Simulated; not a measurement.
## Geometry relaxation of HCl

- system: HCl
- method: RKS PBE0-D4/def2-TZVP

Figures and captions count atoms from 1; the log counts them from 0 in places.

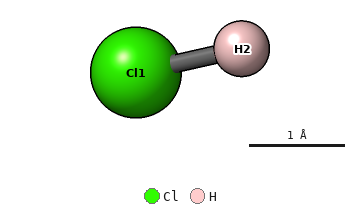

The input geometry (ball-and-stick view, seen at a tilt; atoms are numbered from 1 in the order of the input).

The input
```yaml
crystal:
  periodic: [false, false, false]
  atoms:
    - {symbol: Cl, position_ang: [0.456181, 0.808770, -2.723136]}
    - {symbol: H, position_ang: [-0.050767, -0.195507, -2.083630]}
basis:
  gaussian: {orbitals: def2-TZVP}
hamiltonian: {xc: pbe0, dispersion: d4}
relax: {f_tol: 0.005, max_steps: 200}
```

Command:
```bash
dft run in.yaml --threads 4 --pin off --events-out ev --progress --plain --max-ram 9574MiB
```

Output
```
Functional definition: PBE0
  name "PBE0"
  cite "Adamo & Barone, J. Chem. Phys. 110, 6158 (1999) doi:10.1063/1.478522"
  cite "Perdew, Burke & Ernzerhof, Phys. Rev. Lett. 77, 3865 (1996) doi:10.1103/PhysRevLett.77.3865"
  parent pbe
  parameter a = 0.25
  parameter kappa = 0.804
  parameter beta = 0.06672455060314922
  exchange = (1 - a)*pbe_x(kappa = kappa, mu = beta*pi^2/3) + a*exact_x
  correlation = pbe_c(beta = beta)
312 factors; their error is unknown
mean field evaluation 1: about -12535.0547 eV, gradient 9.4e0 eV
mean field evaluation 2: about -12535.1328 eV, gradient 8.8e0 eV
mean field evaluation 4: about -12535.2742 eV, gradient 2.3e-1 eV
mean field evaluation 8: about -12535.3128 eV, gradient 5.9e-4 eV
mean field -12535.31282266 eV, -460.6642494926 hartree, gradient 4.2e-5 eV, S^2 0.000000; 0 other end points of the search recorded, 0 dependent functions left out
the calculation of the forces begins
reference -12535.31283809 eV, -460.6642500594 hartree; 9, 9 occupied and 34, 34 virtual orbitals, 312 factors
relax step   1: F+E_penalty+E_count = -12535.31741244 eV  Δ(F+E_penalty+E_count) = +0.000e0 eV  max|allowed force component| = 3.657e-1 eV/Å  Δτ_max = 0.0000 Å  (21 SCF iters, accepted)
these checks for a lower state are left out or cut short: starts, cluster_reference, orbital_swaps, neighbouring_geometries, increment
312 factors; their error is unknown
mean field evaluation 16: about -12535.3159 eV, gradient 9.4e-6 eV
mean field -12535.31586749 eV, -460.6643613881 hartree, gradient 9.7e-6 eV, S^2 0.000000; 0 other end points of the search recorded, 0 dependent functions left out
the calculation of the forces begins
reference -12535.31588287 eV, -460.6643619532 hartree; 9, 9 occupied and 34, 34 virtual orbitals, 312 factors
relax step   2: F+E_penalty+E_count = -12535.32045018 eV  Δ(F+E_penalty+E_count) = -3.038e-3 eV  max|allowed force component| = 1.495e-1 eV/Å  Δτ_max = 0.0046 Å  (25 SCF iters, accepted)
these checks for a lower state are left out or cut short: starts, cluster_reference, orbital_swaps, neighbouring_geometries, increment
312 factors; their error is unknown
mean field -12535.31645816 eV, -460.6643830947 hartree, gradient 1.0e-5 eV, S^2 0.000000; 0 other end points of the search recorded, 0 dependent functions left out
the calculation of the forces begins
reference -12535.31647350 eV, -460.6643836586 hartree; 9, 9 occupied and 34, 34 virtual orbitals, 312 factors
relax step   3: F+E_penalty+E_count = -12535.32103595 eV  Δ(F+E_penalty+E_count) = -5.858e-4 eV  max|allowed force component| = 3.773e-3 eV/Å  Δτ_max = 0.0031 Å  (25 SCF iters, accepted)
312 factors; their error is unknown
mean field evaluation 32: about -12535.1428 eV, gradient 8.7e0 eV
```

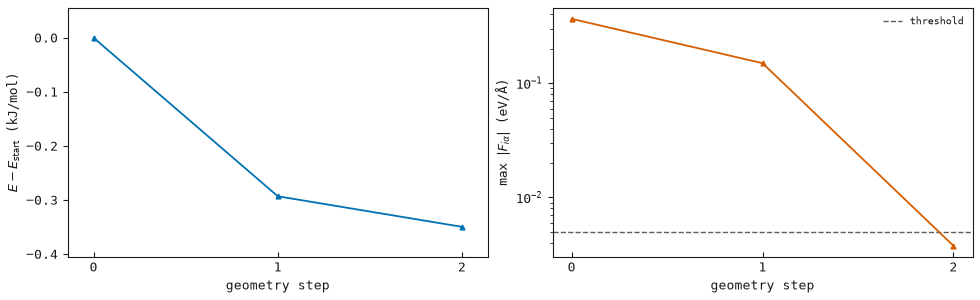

Progress of the relaxation, step by step (the first geometry is step 0 here and step 1 in the log). The largest moves after the best rigid fit, 0.008 Å, are those of Cl1 and H2. Largest moves by element: H 0.008 Å, Cl 0.008 Å. Among the contacts that change: Cl1–H2 1.294 → 1.279 Å. The energy falls by 0.35 kJ/mol in 2 geometry steps. Largest force component: 0.37 eV/Å at the start, 0.0038 eV/Å at the end. (Atoms are counted from 1 in the order of the input.)

```
mean field -12535.31645816 eV, -460.6643830947 hartree, gradient 1.0e-5 eV, S^2 0.000000; 1 other end points of the search recorded, 0 dependent functions left out
the calculation of the forces begins
reference -12535.31647350 eV, -460.6643836586 hartree; 9, 9 occupied and 34, 34 virtual orbitals, 312 factors
Total energy: -12535.32105129 eV, -460.6645518893 hartree
Atom 0 at     0.453180     0.802825    -2.719351 Å, force     0.001905     0.003773    -0.002403 eV/Å
Atom 1 at    -0.047766    -0.189562    -2.087415 Å, force    -0.001905    -0.003773     0.002403 eV/Å
Dipole moment:    -0.102869    -0.203785     0.129767 e Å
```

Trajectory as extended XYZ (Å, eV, eV/Å), 3 frames, from step=1 to step=3
```
2
Properties=species:S:1:pos:R:3:forces:R:3 step=1 energy=-12535.31741
Cl    0.4562    0.8088   -2.7231   -0.1846  -0.3657   0.2329
H    -0.0508   -0.1955   -2.0836    0.1846   0.3657  -0.2329
2
Properties=species:S:1:pos:R:3:forces:R:3 step=2 energy=-12535.32045
Cl    0.4544    0.8052   -2.7209   -0.0755  -0.1495   0.0952
H    -0.0490   -0.1920   -2.0859    0.0755   0.1495  -0.0952
2
Properties=species:S:1:pos:R:3:forces:R:3 step=3 energy=-12535.32104
Cl    0.4532    0.8028   -2.7194    0.0019   0.0038  -0.0024
H    -0.0478   -0.1896   -2.0874   -0.0019  -0.0038   0.0024
```

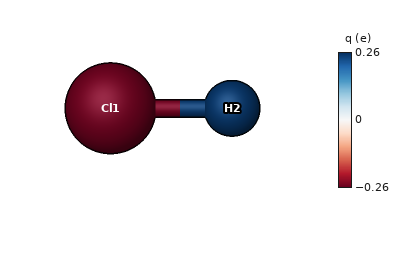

Mulliken charges, as the colour of each atom (ball-and-stick view, seen at a tilt; atoms are numbered from 1 in the order of the input; Mulliken charges depend strongly on the basis). By element: Cl −0.25 and H +0.25 e.

Key numbers

| quantity | value |
| --- | --- |
| outcome | converged |
| total energy | −12535.3211 eV |
| mean-field energy | −12535.3165 eV |
| dispersion energy | −0.0046 eV |
| SCF solution under orbital rotations | stable |
| largest force (length of the vector) at the end | 0.005 eV/Å |
| dipole moment | 1.26 D |
| hardware | 4 threads of AMD EPYC, 31 GiB of memory available, shared host |
| wall time | 0.8 s (CPU time 2.1 s) |
| peak memory | 0.43 GiB |
